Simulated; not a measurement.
# Atoms in RbTiCl₃

RbTiCl₃, hexagonal, space group P6₃/mmc (No. 194), with a = 7.430 Å and c = 5.616 Å. Cell and atoms were relaxed with PBE.

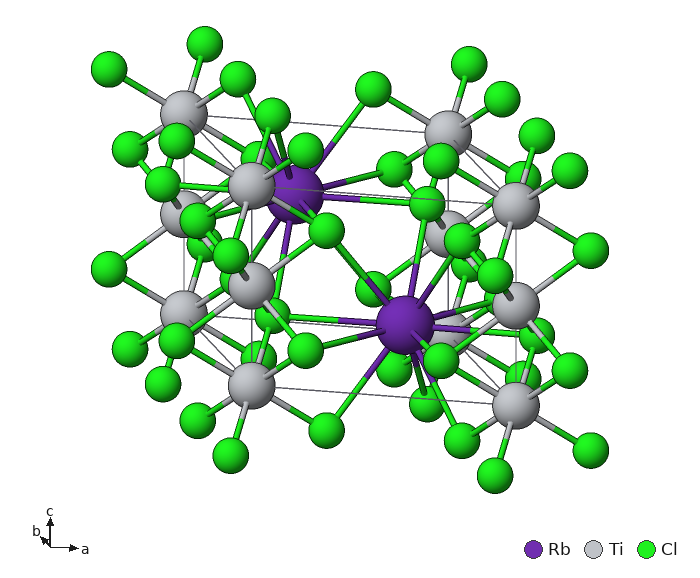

Thin lines mark the conventional cell. Atoms beyond the cell are drawn where they complete the neighbours of those inside.

Each Rb has twelve Cl neighbours, six at 3.57 Å and six at 3.72 Å, at the corners of an anticuboctahedron. Each Ti has six Cl neighbours, 2.52 Å away, at the corners of an octahedron. The TiCl₆ octahedra share faces with one another. Each Cl is bound to four Rb and two Ti. The bonds link all atoms into one three-dimensional net.

The conventional cell holds 2 formula units in 268.5 Å³, which makes a density of 2.96 g/cm³. The run says nothing on whether this crystal structure is the stable one.

Cost of the run (cell relaxation, PBE, spin-polarised, RbTiCl3, 10 atoms, k-mesh 6×6×7, cutoff 420 eV): 57 s of wall time on 4 threads of AMD EPYC 9R45 (Zen 5), shared host.
